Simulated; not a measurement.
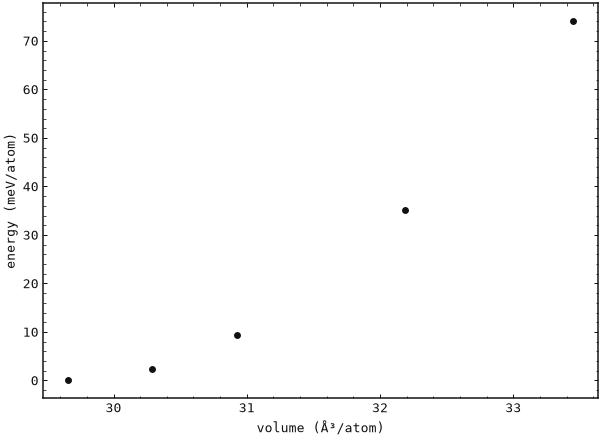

The picture above shows the energy against volume for Sb, space group Pm-3m (No. 221).

The given structure:
```xyz
1
Lattice="3.1600 0.0000 0.0000 0.0000 3.1600 0.0000 0.0000 0.0000 3.1600" Properties=species:S:1:pos:R:3 pbc="T T T"
Sb    0.0000    0.0000    0.0000
```

How it was computed, with an electronic-structure code: all-electron LAPW DFT, no spin polarisation; energies at scaled volumes of the given cell, shape and fractions fixed, counted from the fit's minimum, third-order Birch-Murnaghan fit. Level: r2SCAN.

- k mesh: 8×8×8
- occupations: Fermi–Dirac
- smearing width: 0.05 eV
- potentials: all electron LAPW, scalar relativistic
- program settings: basis error eV/atom 0.001

The points at volume 31.55 Å³/atom and 32.82 Å³/atom are left out of the plot. What values does the calculation give there?

```tsv
volume (Å³/atom)	energy (meV/atom)
31.55	20.37
32.82	53.18
```

Note: the fit and the printed pressures don't fully agree, or the minimum lies near the end of the range.

Time and hardware: a run of the r2SCAN equation of state behind this took 26 s of wall time on one thread of Intel Xeon Platinum 8488C (Sapphire Rapids). The host was shared, so the time is rough. The program was a development build.
